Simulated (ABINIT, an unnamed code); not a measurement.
# MgTe (F-43m): G0W0 on several meshes in ABINIT

How does the mesh move the gap of MgTe (F-43m)?

Calculated with ABINIT 10.8.3; LDA and many-body steps on it, plane waves.

**1. Set-up**

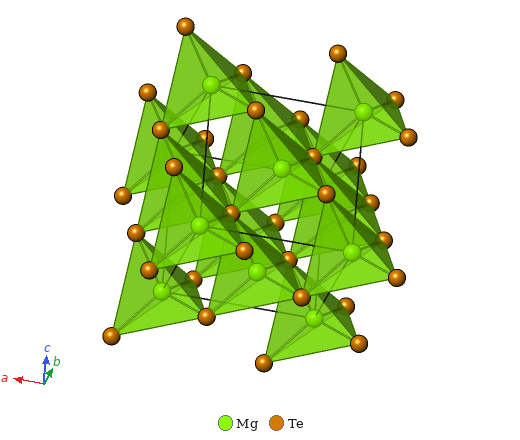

The cell as given, from a free direction (magnesium green, tellurium orange). This picture shows the conventional cell, with its axes. Some periodic images of atoms are drawn too.

The cell and positions are those that the Materials Project relaxed with its own functionals (PBE, PBE+U or r2SCAN), kept fixed. Spin-orbit coupling is left out unless a step names it.

**2. Empty states on the mesh, 4×4×4 mesh, 134 bands**

This step: ABINIT 10.8.3; DFT, LDA, plane waves, norm-conserving pseudopotentials.

The sums over transitions need many empty states on a uniform mesh; this step solves for them.

run.abi reads:

```
acell 3*1.0 Angstrom
rprim 
  0.000000000000 3.231998823900 3.231998823900
  3.231998823900 0.000000000000 3.231998823900
  3.231998823900 3.231998823900 0.000000000000
ntypat 2
znucl 12 52
natom 2
typat 1 2
xred 
  0.000000000000 0.000000000000 0.000000000000
  0.750000000000 0.750000000000 0.750000000000
pp_dirpath "pseudos"
pseudos "Mg.upf, Te.upf"
ecut 38
ngkpt 4 4 4
nshiftk 1
shiftk 0 0 0
kptopt 1
chksymbreak 0
iscf -2
irdden 1
istwfk *1
nband 134
nbdbuf 12
tolwfr 1e-09
nstep 60
prtvol 0
indata_prefix "in"
outdata_prefix "out"
tmpdata_prefix "tmp"
```

On the command line:

```
OMP_NUM_THREADS=1 mpirun -n 4 abinit run.abi > log
```

Numbers of over 12 decimals in the logs are rounded to 6 here.

Output:

```text
.Version 10.8.3 of ABINIT. v10.8.2 released Aug 2026.

 Symmetries : space group F-4 3 m (#216); Bravais cF (face-center cubic)
[... echo of the input left out ...]
== DATASET  1 ==================================================================
-   mpi_nproc: 4, omp_nthreads: 1 (-1 if OMP is not activated)

--- !DatasetInfo
iteration_state: {dtset: 1, }
dimensions: {natom: 2, nkpt: 8, mband: 134, nsppol: 1, nspinor: 1, nspden: 1, mpw: 5120, }
cutoff_energies: {ecut:  38.0, pawecutdg:  -1.0, }
[...]
2.53831    2.56428    2.56428    2.56428    2.56710    2.56710    2.59867    2.59867
   2.59867    2.72553    2.79881    2.79881    2.79881    2.90212    2.90213    2.90218
   2.90262    2.90263    2.90274    2.90646    2.93622    2.93656
 prteigrs : prtvol=0 or 1, do not print more k-points.

== END DATASET(S) ==============================================================
================================================================================

 -outvars: echo values of variables after computation  --------
            nband         134
             nkpt           8
          spgroup         216
 [... the other variables as echoed above ...]

 Calculation completed.
```

The job ended after 31 s (4 MPI ranks of Arm Neoverse V2, shared host; peak memory 0.39 GiB).

Numbers from this step:

```yaml
gap: 2.177 eV
k_of_the_valence_top: 0, 0, 0
k_of_the_conduction_bottom: 0, 0, 0
least_direct_gap: 2.177 eV
k_points_computed: 8
lowest_point_of_the_top_converged_band_above_the_valence_top: 72.6985 eV
```

On this mesh the gap is 2.177 eV.

The density comes from a self-consistent run that is not shown.

**3. Screening, 4×4×4 mesh, 57 bands, screening to 114.3 eV**

The RPA dielectric matrix is built and inverted for each q.

This step: RPA screening on LDA, plane waves, norm-conserving pseudopotentials.

run.abi, as its differences from that of step 2:

```diff
@@ -20,10 +20,11 @@
 chksymbreak 0
-iscf -2
-irdden 1
 istwfk *1
-nband 134
-nbdbuf 12
-tolwfr 1e-09
-nstep 60
-prtvol 0
+occopt 1
+irdwfk 1
+optdriver 3
+nband 57
+ecuteps 4.2
+inclvkb 2
+awtr 1
+symchi 1
 indata_prefix "in"
```

Output:

```text
.Version 10.8.3 of ABINIT. v10.8.2 released Aug 2026.

 Symmetries : space group F-4 3 m (#216); Bravais cF (face-center cubic)
[... echo of the input left out ...]
== DATASET  1 ==================================================================
-   mpi_nproc: 4, omp_nthreads: 1 (-1 if OMP is not activated)

--- !DatasetInfo
iteration_state: {dtset: 1, }
dimensions: {natom: 2, nkpt: 8, mband: 57, nsppol: 1, nspinor: 1, nspden: 1, mpw: 5120, }
cutoff_energies: {ecut:  38.0, pawecutdg:  -1.0, }
electrons: {nelect:   2.60000000E+01, charge:   0.00000000E+00, occopt:   1.00000000E+00, tsmear:   1.00000000E-02, }

 SCREENING: Calculation of the susceptibility and dielectric matrices

 Based on a program developped by R.W. Godby, V. Olevano, G. Onida, and L. Reining.
 Incorporated in ABINIT by V. Olevano, G.-M. Rignanese, and M. Torrent.
.Using double precision arithmetic ; gwpc =  8

[... cell and pseudopotentials left out ...]
--------------------------------------------------------------------------------

 ==== K-mesh for the wavefunctions ====
 Number of points in the irreducible wedge :     8
[... list of points left out ...]
 Together with 24 symmetry operations and time-reversal symmetry
 yields    64 points in the full Brillouin Zone.

 ==== Q-mesh for the screening function ====
 Number of points in the irreducible wedge :     8
[... list of points left out ...]
 Together with 24 symmetry operations and time-reversal symmetry
 yields    64 points in the full Brillouin Zone.

 setmesh: FFT mesh size selected  =    32x   32x   32
          total number of points  =        32768

 vcoul_init : cutoff-mode = AUXILIARY_FUNCTION
 q-points for optical limit:   1
     1)      0.000010    0.000020    0.000030

- screening: taking advantage of time-reversal symmetry
- Maximum band index for partially occupied states nbvw = 13
- Remaining bands to be divided among processors   nbcw = 44
- Number of bands treated by each node ~11

 Number of electrons calculated from density =   26.0000; Expected =   26.0000
 average of density, n =  0.057060
 r_s =    1.6114
 omega_plasma =   23.0421 [eV]

 calculating chi0 at frequencies [eV] :
  1    0.000000E+00    0.000000E+00
  2    0.000000E+00    2.304211E+01

--------------------------------------------------------------------------------
  q-point number  1        q = ( 0.000000, 0.000000, 0.000000) [r.l.u.]
--------------------------------------------------------------------------------
[... chi0 elements left out ...]
 For q-point:  0.000010 0.000020 0.000030
  dielectric constant =   6.7025
  dielectric constant without local fields =   7.8435

  Average fulfillment of the sum rule on Im[epsilon] for q-point    1 :     41.02  [%]
[... wings left out ...]
  q-point number  2        q = ( 0.250000, 0.000000, 0.000000) [r.l.u.]
--------------------------------------------------------------------------------
[... chi0 elements left out ...]
  Average fulfillment of the sum rule on Im[epsilon] for q-point    2 :     52.79  [%]

 [... 6 further q-points ...]
```

The job ended after 12 s (4 MPI ranks; peak memory 0.81 GiB).

This step gave:

| Item | Value |
| --- | --- |
| ε∞ with local fields, on this mesh, along the program's q direction | 6.702 |
| the same without local fields | 7.843 |
| plasma frequency | 23.04 eV |
| plane waves in the screening matrix | 169 |

Local fields lower ε∞ by 15 %.

**4. 4×4×4**

The self-energy is evaluated for the states that the input lists, and the levels follow from it, in one-shot runs by the linearised quasiparticle equation.

This step: G0W0 on LDA, plane waves, norm-conserving pseudopotentials.

run.abi, as its differences from that of step 3:

```diff
@@ -23,8 +23,15 @@
 irdwfk 1
-optdriver 3
+optdriver 4
 nband 57
+gwcalctyp 0
+ecutsigx 38
+symsigma 1
+nkptgw 1
+kptgw 
+  0.0000000000 0.0000000000 0.0000000000
+bdgw 
+  11 17
 ecuteps 4.2
-inclvkb 2
-awtr 1
-symchi 1
+irdscr 1
+ppmodel 1
 indata_prefix "in"
```

Output:

```text
.Version 10.8.3 of ABINIT. v10.8.2 released Aug 2026.

 Symmetries : space group F-4 3 m (#216); Bravais cF (face-center cubic)
[... echo of the input left out ...]
== DATASET  1 ==================================================================
-   mpi_nproc: 4, omp_nthreads: 1 (-1 if OMP is not activated)

--- !DatasetInfo
iteration_state: {dtset: 1, }
dimensions: {natom: 2, nkpt: 8, mband: 57, nsppol: 1, nspinor: 1, nspden: 1, mpw: 5120, }
cutoff_energies: {ecut:  38.0, pawecutdg:  -1.0, }
electrons: {nelect:   2.60000000E+01, charge:   0.00000000E+00, occopt:   1.00000000E+00, tsmear:   1.00000000E-02, }

 SIGMA: Calculation of the GW corrections

 Based on a program developped by R.W. Godby, V. Olevano, G. Onida, and L. Reining.
 Incorporated in ABINIT by V. Olevano, G.-M. Rignanese, and M. Torrent.
.Using double precision arithmetic ; gwpc =  8

[... cell and pseudopotentials left out ...]
--------------------------------------------------------------------------------

 ==== K-mesh for the wavefunctions ====
 Number of points in the irreducible wedge :     8
[... list of points left out ...]
 Together with 24 symmetry operations and time-reversal symmetry
 yields    64 points in the full Brillouin Zone.

 ==== Q-mesh for screening function ====
 Number of points in the irreducible wedge :     8
[... list of points left out ...]
 Together with 24 symmetry operations and time-reversal symmetry
 yields    64 points in the full Brillouin Zone.

 vcoul_init : cutoff-mode = AUXILIARY_FUNCTION
 q-points for optical limit:   1
     1)      0.000010    0.000020    0.000030
 setmesh: FFT mesh size selected  =    48x   48x   48
          total number of points  =       110592

 Number of electrons calculated from density =   26.0000; Expected =   26.0000
 average of density, n =  0.057060
 r_s =    1.6114
 omega_plasma =   23.0421 [eV]

 === KS Band Gaps ===
  >>>> For spin  1
   Minimum direct gap =   2.1769 [eV], located at k-point      :   0.0000  0.0000  0.0000
   Fundamental gap    =   2.1769 [eV], Top of valence bands at :   0.0000  0.0000  0.0000
                                       Bottom of conduction at :   0.0000  0.0000  0.0000
 SIGMA fundamental parameters:
 PLASMON POLE MODEL  1
 number of plane-waves for SigmaX                 5029
 number of plane-waves for SigmaC and W            169
 number of plane-waves for wavefunctions          5029
 number of bands                                    57
 number of independent spin polarizations            1
 number of spinorial components                      1
 number of k-points in IBZ                           8
 number of q-points in IBZ                           8
 number of symmetry operations                      24
 number of k-points in BZ                           64
 number of q-points in BZ                           64
 number of frequencies for dSigma/dE                 9
 frequency step for dSigma/dE [eV]                0.25
 number of omega for Sigma on real axis              0
 max omega for Sigma on real axis  [eV]           0.00
 zcut for avoiding poles [eV]                     0.10

 EPSILON^-1 parameters (SCR file):
 dimension of the eps^-1 matrix on file            169
 dimension of the eps^-1 matrix used               169
 number of plane-waves for wavefunctions          5029
 number of bands                                    57
 number of q-points in IBZ                           8
 number of frequencies                               2
 number of real frequencies                          1
 number of imag frequencies                          1

 matrix elements of self-energy operator (all in [eV])

 Perturbative Calculation

--- !SelfEnergy_ee
iteration_state: {dtset: 1, }
kpoint     : [   0.000,    0.000,    0.000, ]
spin       : 1
KS_gap     :    2.177
QP_gap     :    3.742
Delta_QP_KS:    1.565
data: !SigmaeeData |
     Band     E0 <VxcDFT>   SigX SigC(E0)      Z dSigC/dE  Sig(E)    E-E0       E
       11   1.467 -12.024 -14.958   1.832   0.786  -0.272 -12.891  -0.866   0.601
       12   1.467 -12.024 -14.958   1.832   0.786  -0.272 -12.891  -0.866   0.601
       13   1.467 -12.024 -14.958   1.832   0.786  -0.272 -12.891  -0.866   0.601
       14   3.644  -9.878  -5.995  -3.019   0.808  -0.237  -9.180   0.699   4.343
       15   6.878  -9.214  -4.419  -3.624   0.796  -0.257  -8.283   0.931   7.809
       16   6.878  -9.214  -4.419  -3.624   0.796  -0.257  -8.283   0.931   7.809
       17   6.878  -9.214  -4.419  -3.624   0.796  -0.257  -8.283   0.931   7.809

== END DATASET(S) ==============================================================
================================================================================

 -outvars: echo values of variables after computation  --------
           etotal      0.0000000000E+00
            nband          57
             nkpt           8
          spgroup         216
 [... the other variables as echoed above ...]

 Calculation completed.
```

The job ended after 3.6 s (4 MPI ranks; peak memory 0.63 GiB; 14 s of CPU time).

Numbers from this step:

```yaml
g0w0_gap_on_the_points_computed: 3.742 eV
starting_gap_on_the_mesh: 2.177 eV
k_of_the_valence_top: 0, 0, 0
k_of_the_conduction_bottom: 0, 0, 0
z_at_the_valence_top: 0.786
z_at_the_conduction_bottom: 0.808
least_direct_g0w0_gap_on_the_computed_points: 3.742 eV
```

The gap on the mesh goes from 2.18 eV to 3.74 eV, a correction of +1.56 eV.

**5. Empty states on the mesh, 2×2×2 mesh, 61 bands**

This step: DFT, LDA, plane waves, norm-conserving pseudopotentials.

run.abi, as its differences from that of step 4:

```diff
@@ -15,3 +15,3 @@
 ecut 38
-ngkpt 4 4 4
+ngkpt 2 2 2
 nshiftk 1
@@ -20,18 +20,10 @@
 chksymbreak 0
+iscf -2
+irdden 1
 istwfk *1
-occopt 1
-irdwfk 1
-optdriver 4
-nband 57
-gwcalctyp 0
-ecutsigx 38
-symsigma 1
-nkptgw 1
-kptgw 
-  0.0000000000 0.0000000000 0.0000000000
-bdgw 
-  11 17
-ecuteps 4.2
-irdscr 1
-ppmodel 1
+nband 61
+nbdbuf 4
+tolwfr 1e-09
+nstep 60
+prtvol 0
 indata_prefix "in"
```

Output:

```text
.Version 10.8.3 of ABINIT. v10.8.2 released Aug 2026.

 Symmetries : space group F-4 3 m (#216); Bravais cF (face-center cubic)
[... echo of the input left out ...]
== DATASET  1 ==================================================================
-   mpi_nproc: 4, omp_nthreads: 1 (-1 if OMP is not activated)
-    --> not optimal distribution: autoparal keyword recommended in input file <--

--- !DatasetInfo
iteration_state: {dtset: 1, }
dimensions: {natom: 2, nkpt: 3, mband: 61, nsppol: 1, nspinor: 1, nspden: 1, mpw: 5120, }
cutoff_energies: {ecut:  38.0, pawecutdg:  -1.0, }
[...]
1.20881    1.20881    1.20881    1.23135    1.23135    1.27436    1.27436    1.27479
   1.27479    1.27479    1.27612    1.27612    1.27612    1.31811    1.31811    1.31811
   1.32923    1.32923    1.32923    1.41693    1.47308
 prteigrs : prtvol=0 or 1, do not print more k-points.

== END DATASET(S) ==============================================================
================================================================================

 -outvars: echo values of variables after computation  --------
            nband          61
             nkpt           3
          spgroup         216
 [... the other variables as echoed above ...]

 Calculation completed.
```

It took 6.6 s on 4 MPI ranks; peak memory 0.29 GiB.

This step gave:

| Quantity | Value |
| --- | --- |
| gap | 2.177 eV |
| k of the valence top | 0, 0, 0 |
| k of the conduction bottom | 0, 0, 0 |
| least direct gap | 2.177 eV |
| k points computed | 3 |
| lowest point of the top converged band, above the valence top | 34.70 eV |

On this mesh the gap is 2.177 eV.

**6. Screening, 2×2×2 mesh, 57 bands, screening to 114.3 eV**

This step: RPA screening on LDA, plane waves, norm-conserving pseudopotentials.

run.abi, as its differences from that of step 5:

```diff
@@ -20,10 +20,11 @@
 chksymbreak 0
-iscf -2
-irdden 1
 istwfk *1
-nband 61
-nbdbuf 4
-tolwfr 1e-09
-nstep 60
-prtvol 0
+occopt 1
+irdwfk 1
+optdriver 3
+nband 57
+ecuteps 4.2
+inclvkb 2
+awtr 1
+symchi 1
 indata_prefix "in"
```

Output:

```text
.Version 10.8.3 of ABINIT. v10.8.2 released Aug 2026.

 Symmetries : space group F-4 3 m (#216); Bravais cF (face-center cubic)
[... echo of the input left out ...]
== DATASET  1 ==================================================================
-   mpi_nproc: 4, omp_nthreads: 1 (-1 if OMP is not activated)

--- !DatasetInfo
iteration_state: {dtset: 1, }
dimensions: {natom: 2, nkpt: 3, mband: 57, nsppol: 1, nspinor: 1, nspden: 1, mpw: 5120, }
cutoff_energies: {ecut:  38.0, pawecutdg:  -1.0, }
electrons: {nelect:   2.60000000E+01, charge:   0.00000000E+00, occopt:   1.00000000E+00, tsmear:   1.00000000E-02, }

 SCREENING: Calculation of the susceptibility and dielectric matrices

 Based on a program developped by R.W. Godby, V. Olevano, G. Onida, and L. Reining.
 Incorporated in ABINIT by V. Olevano, G.-M. Rignanese, and M. Torrent.
.Using double precision arithmetic ; gwpc =  8

[... cell and pseudopotentials left out ...]
--------------------------------------------------------------------------------

 ==== K-mesh for the wavefunctions ====
 Number of points in the irreducible wedge :     3
[... list of points left out ...]
 Together with 24 symmetry operations and time-reversal symmetry
 yields     8 points in the full Brillouin Zone.

 ==== Q-mesh for the screening function ====
 Number of points in the irreducible wedge :     3
[... list of points left out ...]
 Together with 24 symmetry operations and time-reversal symmetry
 yields     8 points in the full Brillouin Zone.

 setmesh: FFT mesh size selected  =    32x   32x   32
          total number of points  =        32768

 vcoul_init : cutoff-mode = AUXILIARY_FUNCTION
 q-points for optical limit:   1
     1)      0.000010    0.000020    0.000030

- screening: taking advantage of time-reversal symmetry
- Maximum band index for partially occupied states nbvw = 13
- Remaining bands to be divided among processors   nbcw = 44
- Number of bands treated by each node ~11

 Number of electrons calculated from density =   26.0000; Expected =   26.0000
 average of density, n =  0.057060
 r_s =    1.6114
 omega_plasma =   23.0421 [eV]

 calculating chi0 at frequencies [eV] :
  1    0.000000E+00    0.000000E+00
  2    0.000000E+00    2.304211E+01

--------------------------------------------------------------------------------
  q-point number  1        q = ( 0.000000, 0.000000, 0.000000) [r.l.u.]
--------------------------------------------------------------------------------
[... chi0 elements left out ...]
 For q-point:  0.000010 0.000020 0.000030
  dielectric constant =  15.6848
  dielectric constant without local fields =  18.2223

  Average fulfillment of the sum rule on Im[epsilon] for q-point    1 :     40.99  [%]
[... wings left out ...]
  q-point number  2        q = ( 0.500000, 0.000000, 0.000000) [r.l.u.]
--------------------------------------------------------------------------------
[... chi0 elements left out ...]
  Average fulfillment of the sum rule on Im[epsilon] for q-point    2 :     47.96  [%]

 [... 1 further q-points ...]
```

Elapsed: 3 s, on 4 MPI ranks; peak memory 0.13 GiB.

This step gave:

| Item | Value |
| --- | --- |
| ε∞ with local fields, on this mesh, along the program's q direction | 15.68 |
| the same without local fields | 18.22 |
| plasma frequency | 23.04 eV |
| plane waves in the screening matrix | 169 |

[end of part 1 of 2]

[Paths, hosts, dates, memory and timing lines, banners, echoed tables and standing remarks are left out of the program output.]

[Logs are printed without paths, hosts, clocks, repeated set-up lines and the standing remarks that a program may print on its own settings, such as how far it seeks lower states.]

[Runs of the session that timed out or met a known fault of the program may be left out.]

[Hosts, paths, dates, database ids (printed as entryN), source tags and the programs' standing remarks are cut or masked in the printed files.]

[G0W0 gaps are taken among the corrected bands and points alone; a level outside them can change the order at an edge.]

[Where the unnamed code stands beside ABINIT at settings called matched, ABINIT's density can come from a denser mesh and the files from another edition; pairs whose starting gaps differed by over 0.03 eV were left out, so agreement reads better than it is.]
